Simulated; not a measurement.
# CoPtO2 (R-3m): phonon-mediated transition temperature, part 2 of 2

What Tc do the phonons of CoPtO2 (R-3m) give, and how does it depend on μ*? The cell shown first is a relaxed one, from steps not shown here.

DFT PBE, scalar-relativistic, plane waves, PAW; PAW set soft_1.

So far, log mean phonon energy ħω_log (meV): step 2 (coupling and resistivity: q 3×3×3, k 9×9×9, scattering …) 16.0.

## (3) Coupling and resistivity: q 3×3×3, k 12×12×12, scattering 18×18×18

The next rung changes the k mesh of the density and its response.

Contents of input.yaml:

```yaml
crystal:
  lattice:
    - [1.4266996103, 0.823705404, 5.973014243]
    - [-1.4266996103, 0.823705404, 5.973014243]
    - [0.0, -1.6474108081, 5.973014243]
  atoms:
    - { symbol: Co, position: [0.5, 0.5, 0.5] }
    - { symbol: Pt, position: [0.0, 0.0, 0.0] }
    - { symbol: O, position: [0.8876484033, 0.8876484033, 0.8876484033] }
    - { symbol: O, position: [0.1123515967, 0.1123515967, 0.1123515967] }
kpoints:
  mp_grid: { grid: [12, 12, 12] }
hamiltonian:
  xc: pbe
  pseudopotentials: { kind: paw, paw: { folder: soft_1 } }
scf:
  occupations: { method: methfessel_paxton, width: 0.2 }
output:
  eigenvalues: true
phonons:
  method: dfpt
  qmesh: [3, 3, 3]
  temperatures: { t_max: 1000, t_step: 50 }
  qpath:
    path:
      - [[0.0, 0.0, 0.0], [0.5, 0.5, 0.5]]
      - [[0.5, 0.0, 0.0], [0.0, 0.0, 0.0]]
    npoints: 6
  electrical_resistivity:
    mesh: [18, 18, 18]
    temperatures: [20.0, 50.0, 80.0, 100.0, 150.0, 200.0, 273.0, 300.0, 400.0, 500.0, 600.0, 800.0]
  superconductivity: { mesh: [18, 18, 18] }
```

The mesh is denser.

Started as:

```console
dft run input.yaml --threads 16 --pin off --max-ram 92160MiB --backend cuda --events-out ev --progress --plain --runs-dir out --max-vram 78GiB
```

Numbers of over 12 decimals in the logs are rounded to 6 here.

Log:

```text
[...]
Crystal: 4 atoms, lattice volume = 42.116 Å³
Basis set: ecut = 420 eV, 835 PW (Γ), exchange–correlation on 90×90×90 points (8 copies of the dense FFT grid, shifted against one another)
Bands: 29, of which v1, the nominal top of the filled ones, is band 24 counted from 1 (23 counted from 0)
Symmetry: 12 space group operations
k-points: 189 of 1728
[...]
SCF iter   1: F=—  HF=-18789.713798 eV  |F-HF|=—  |Δ(HF+E_count)|=         —  Δρ=4.32e-1  dr2=9.70e1  ethr=3.10e-3  ⟨swp⟩=4.9  Hψ=18595  notcnv=0
[...]
SCF iter   2: F=—  HF=-18784.720229 eV  |F-HF|=—  |Δ(HF+E_count)|=    4.99e0  S|Δr|=    0.00e0  Δρ=8.43e-2  dr2=1.21e0  ethr=3.10e-3  ⟨swp⟩=3.0  Hψ=13424  notcnv=0
[...]
SCF iter  15: F=-18784.121422 eV  HF=-18784.121422 eV  |F-HF|=0.00e0  |Δ(HF+E_count)|=  7.28e-12  S|Δr|=    0.00e0  Δρ=8.59e-8  dr2=1.88e-12  ethr=1.00e-12  ⟨swp⟩=6.0  Hψ=25246  notcnv=0
SCF 1 converged in 15 iterations: F = -18784.121422 eV  dr2 = 1.88e-12
[...]
NSCF: frozen V_eff on 189 k-points, pencils in batches of 32, up to order 116
[...]
NSCF: frozen V_eff on 189 k-points
[...]
SCF 2 converged in 15 iterations: F = -18784.121422 eV  dr2 = 1.90e-12
[...]
SCF converged after 15 iterations
[...]
--- Electrical resistivity: potentials and phonons of a 3×3×3 supercell ---
[...]
at the Fermi level of each mesh (of a tensor a third of its trace):
[...]
18×18×18                     0.1947              4.1099    0.0636    0.0643          15.746
          9×9×9                     0.3559              3.1797    0.0491    0.0608          18.896
  resistivity on the deck's mesh, µΩ·cm:
[...]
20.00     8.1569e-2              no     1.6021e-3     1.6021e-3     2.4150e-1       1.6428e-1         8.7210e-2
     50.00      2.9949e0              no     1.7941e-1     1.7941e-1      8.6259e0        4.2803e0          3.0402e0
     80.00      8.8472e0              no     6.0271e-1     6.0271e-1      2.5336e1        1.1171e1          8.9383e0
    100.00      1.3057e1              no     9.0056e-1     9.0056e-1      3.7369e1        1.6031e1          1.3167e1
    150.00      2.3517e1              no      1.6282e0      1.6282e0      6.7295e1        2.8047e1          2.3625e1
    200.00      3.3600e1              no      2.3404e0      2.3404e0      9.6119e1        3.9458e1          3.3654e1
    273.00      4.7354e1              no      3.3698e0      3.3698e0      1.3532e2        5.5365e1          4.7284e1
    300.00      5.2122e1              no      3.7497e0      3.7497e0      1.4887e2        6.1303e1          5.2001e1
    400.00      6.8383e1              no      5.1709e0      5.1709e0      1.9481e2        8.5259e1          6.8074e1
    500.00      8.2817e1              no      6.6729e0      6.6729e0      2.3511e2        1.1242e2          8.2294e1
    600.00      9.5538e1              no      8.1637e0      8.1637e0      2.7029e2        1.4110e2          9.4768e1
    800.00      1.1803e2              no      1.1312e1      1.1312e1      3.3147e2        1.9334e2          1.1673e2
[...]
vibrations of 27 cells: unjudged by the run; compare a larger repeat
[...]
--- Superconductivity: potentials and phonons of a 3×3×3 supercell ---
           mesh         λ    ħω_log (meV)  μ* declared at (meV)
       18×18×18    0.0636          15.746               19.900
          9×9×9    0.0491          18.896               32.776
  λ by the species' shares of the modes' patterns: Co 0.0022, Pt 0.0587, O 0.0028
[...]
0.08          -             -    none_found    none_found    none_found    none_found     none_found
      0.10          -             -    none_found    none_found    none_found    none_found     none_found
      0.12          -             -    none_found    none_found    none_found    none_found     none_found
      0.13          -             -    none_found    none_found    none_found    none_found     none_found
      0.14          -             -    none_found    none_found    none_found    none_found     none_found
      0.16          -             -    none_found    none_found    none_found    none_found     none_found
      0.20          -             -    none_found    none_found    none_found    none_found     none_found
  none_found: no transition down to 0.1 K
[...]
vibrations of 27 cells: unjudged by the run; compare a larger repeat
[...]
```

The job ended after 87 s (1 × NVIDIA GB200 with 16 threads of Arm Neoverse V2, shared host; peak memory 4.3 GiB).

This step gave:

* zero-point energy: 0.2938 eV/cell
* highest frequency, solved or plainly interpolated: 674.3 cm⁻¹
* Debye temperature (second moment): 827 K
* resistivity at 300 K: 52.12 μΩ cm, mean of the axes
* coupling constant λ: 0.06365
* density of states at the Fermi level: 0.1947 states/eV a spin and cell
* log mean phonon energy ħω_log: 15.75 meV
* transport coupling constant λ_tr: 0.08144, 0.08144, 0.0299 (xx, yy, zz)
* Drude plasma energy: 5.024, 5.024, 0.4277 eV (xx, yy, zz)
* resistivity times mean free path: 17.37, 17.37, 827.9 × 10⁻¹⁶ Ω m² (xx, yy, zz)
* second-moment phonon energy ħω₂: 19.9 meV

Transition temperatures:

```tsv
μ*
0.08
0.1
0.12
0.13
0.14
0.16
0.2
```

The Eliashberg function α²F has structure finer than the step of the table below, so its rows give means over 5 meV, whole bins alone (the curve runs from 0.33 to 84.2 meV). Peaks (meV: height): α²F 14.9: 0.0857, 17.5: 0.0961; α²F tr 14.9: 0.108, 17.5: 0.0595.

Table of Eliashberg function α²F by phonon energy; means over each step:

```tsv
phonon energy (meV)	α²F	α²F tr
5	3.1e-4	2.8e-4
10	0.00942	0.0116
15	0.0574	0.0595
20	0.0248	0.0177
25	2.0e-4	2.6e-4
30	5.5e-4	5.7e-4
35	0.00229	0.00282
40	7.4e-4	0.00102
45	3.8e-4	4.7e-4
50	3.9e-4	5.7e-4
55	0	0
60	3.9e-4	5.4e-4
65	9.9e-4	0.00130
70	0.00119	0.00180
75	0.00256	0.00359
80	0.00379	0.00452
```

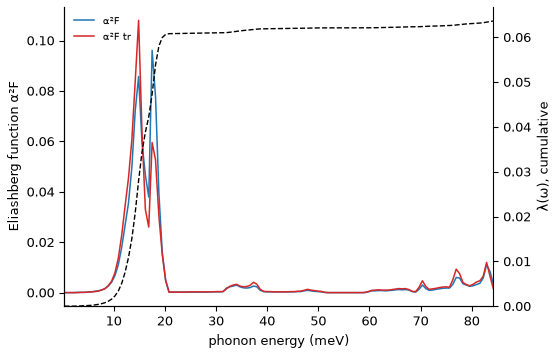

Eliashberg function α²F, plotted against phonon energy. The dashed line is the running λ.

The Eliashberg function α²F has structure finer than the step of the table below, so its rows give means over 10 meV, whole bins alone (the curve runs from 0.33 to 84.2 meV). Peaks (meV: height): α²F 14.9: 0.0857, 17.5: 0.0961; Co 17.5: 0.0015, 34.0: 0.0022, 37.3: 0.0022, 47.9: 8.0e-4; Pt 14.9: 0.0838, 17.5: 0.0931; O 17.5: 0.0015, 70.4: 0.0027, 77.0: 0.0057, 82.9: 0.0108.

The Eliashberg function α²F by phonon energy; means over each step:

```tsv
phonon energy (meV)	α²F	Co	Pt	O
10	0.0191	3.3e-4	0.0184	3.8e-4
20	0.0269	4.1e-4	0.0260	4.4e-4
30	9.6e-4	7.4e-4	6.2e-5	1.8e-4
40	9.6e-4	7.8e-4	3.7e-5	1.0e-4
50	3.1e-4	2.7e-4	0	3.3e-5
60	4.1e-4	4.9e-5	0	3.7e-4
70	0.00126	1.4e-4	0	0.00112
```

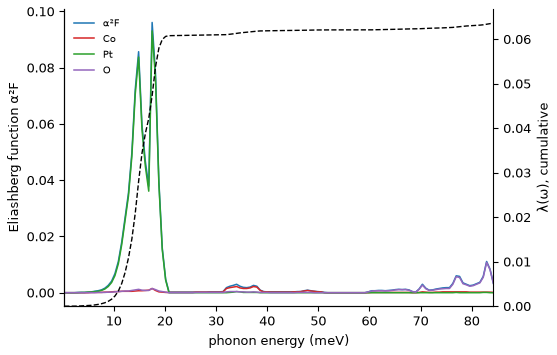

Eliashberg function α²F, plotted against phonon energy. The dashed line is the running λ.

Against step 2 (now k-mesh 12×12×12), the log mean phonon energy ħω_log goes from 16.0 to 15.8 meV, the free energy moves by +6.9 meV an atom and the resistivity at 300 K goes from 83.5 μΩ cm, mean of the axes to 52.1 μΩ cm, mean of the axes.

## (4) Summary of results

* meshes: q 3×3×3, k 12×12×12, scattering 18×18×18
* coupling constant λ: 0.0636
* log mean phonon energy ħω_log: 15.8 meV

In the last run (PBE, q 3×3×3, k 12×12×12, scattering 18×18×18), with λ = 0.064 and ħω_log = 15.8 meV, Tc at μ* = 0.13 is under 1 mK by the formulas. In that run Allen and Dynes's formula gives no transition above 0.05 K at μ* = 0.10 or more. By the run's own test λ is not converged in the fine mesh: it moves by 23 % between the two finest, and by up to 32 % in the other runs. The run's transport test calls it not converged in the mesh; ρ(300 K) moves by 73 % in the component that moves most. The runs are not spin-polarised; where the real material orders magnetically, these values do not describe it. Over the runs, λ takes the values 0.0638 and 0.0636, in the order shown. No spin–orbit coupling, which matters for Pt. μ* is a typed number, phonons are harmonic, and spin fluctuations are left out; with λ this near or under μ*(1 + 0.62 λ), the formulas give Tc only to its order of magnitude, or none.

[Logs are printed without paths, hosts, clocks, repeated set-up lines and the standing remarks that a program may print on its own settings, such as how far it seeks lower states.]

[Hosts, paths, dates, database ids (printed as entryN), source tags and the programs' standing remarks are cut or masked in the printed files.]
